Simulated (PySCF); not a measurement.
# CH3Cl (chloromethane) at M06-2X/STO-6G

Aim: the vertical ionisation energy of CH3Cl (chloromethane) at M06-2X/STO-6G, from 2 runs. 

Program for the calculation: PySCF 2.14.0.

8 further runs of the same task are left out: 8 set aside as unsound or not needed.

**The experiment to reproduce.**

NIST CCCBDB quotes, for the gas: vertical ionisation energy 11.29 eV.

How close the calculation comes is told below.

**1. Starting point**

The species is CH3Cl (5 atoms), meant as a singlet with charge 0. SMILES: `CCl`. The coordinates come from a PBE0-D4/def2-TZVP relaxation.

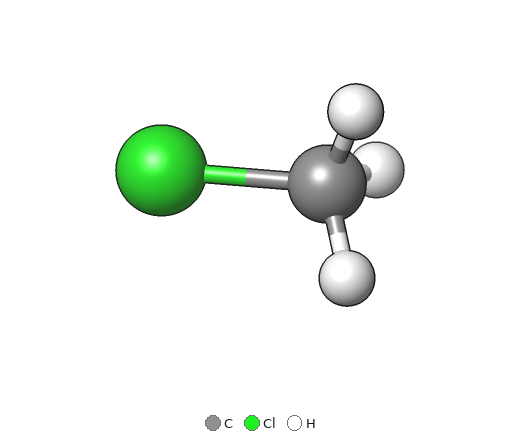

The structure, seen from a chosen angle (carbon grey, chlorine green, hydrogen white).

**2. A single-point energy at M06-2X/STO-6G**

job.py

```python
# CCl
from pyscf import gto, dft

molecule = gto.Mole()
molecule.atom = [
    ('C', (-0.120900, 0.010000, 0.051300)),
    ('Cl', (1.469400, -0.290800, -0.672500)),
    ('H', (-0.284800, -0.715400, 0.844700)),
    ('H', (-0.880000, -0.097100, -0.720100)),
    ('H', (-0.133800, 1.019700, 0.455100)),
]
molecule.verbose = 3
molecule.max_memory = 1860
molecule.charge = 0
molecule.basis = 'sto-6g'
molecule.build()

mf = dft.RKS(molecule)
mf.xc = 'm06-2x'
mf.grids.level = 5
mf.conv_tol = 1e-10
mf.kernel()
if not mf.converged:
    mf = mf.newton().run(mf.mo_coeff, mf.mo_occ)

etot = mf.e_tot
print('Final energy', etot)
```

On the command line:

```sh
$ OMP_NUM_THREADS=1 python job.py
```

What it wrote:

```text
converged SCF energy = -498.380949937384
Final energy -498.3809499373843
```

It took 4.8 s on 1 thread of Arm Neoverse N1, shared host; peak memory 0.19 GiB.

**3. The doublet cation at the same level**

run.py

```python
from pyscf import gto, dft

system = gto.Mole()
system.atom = [
    ('C', (-0.120900, 0.010000, 0.051300)),
    ('Cl', (1.469400, -0.290800, -0.672500)),
    ('H', (-0.284800, -0.715400, 0.844700)),
    ('H', (-0.880000, -0.097100, -0.720100)),
    ('H', (-0.133800, 1.019700, 0.455100)),
]
system.verbose = 3
system.spin = 1
system.max_memory = 1860
system.basis = 'sto-6g'
system.charge = 1
system.build()

ks = dft.UKS(system)
ks.xc = 'm06-2x'
ks.conv_tol = 1e-10
ks.grids.level = 5
ks.kernel()
if not ks.converged:
    ks = ks.newton().run(ks.mo_coeff, ks.mo_occ)

etot = ks.e_tot
print('Final energy', etot)
```

On the command line:

```sh
$ OMP_NUM_THREADS=1 python run.py
```

What it wrote:

```text
WARN: HOMO -0.362866341469196 >= LUMO -0.362866341469194

converged SCF energy = -497.97989552877  <S^2> = 0.75087891  2S+1 = 2.0008787
Final energy -497.9798955287702
```

It took 9.9 s on 1 thread of Arm Neoverse N1, shared host; peak memory 0.21 GiB.

**4. What came out**

At M06-2X/STO-6G:

```
                                          quantity          value
                       singlet CH3Cl: total energy  -498.38095 Eh
                      singlet CH3Cl: dipole moment         2.13 D
                        singlet CH3Cl: HOMO energy       -8.21 eV
                        singlet CH3Cl: LUMO energy        5.58 eV
                      singlet CH3Cl: HOMO–LUMO gap       13.79 eV
                      doublet cation: total energy  -497.97990 Eh
doublet cation: HOMO energy (highest over α and β)      -18.55 eV
 doublet cation: LUMO energy (lowest over α and β)      -13.54 eV
                              doublet cation: ⟨S²⟩          0.751
vertical ionisation energy (to the doublet cation)      10.913 eV
```

In words: Removing an electron at fixed nuclei costs 10.91 eV (252 kcal/mol). −ε(HOMO) before ionisation, 8.21 eV, is 2.71 eV below this ionisation energy. The measured vertical value is 11.29 eV (NIST CCCBDB): this level is 0.38 eV (3 %) too low. In a minimal basis such a difference can be off by several eV, whatever the method.
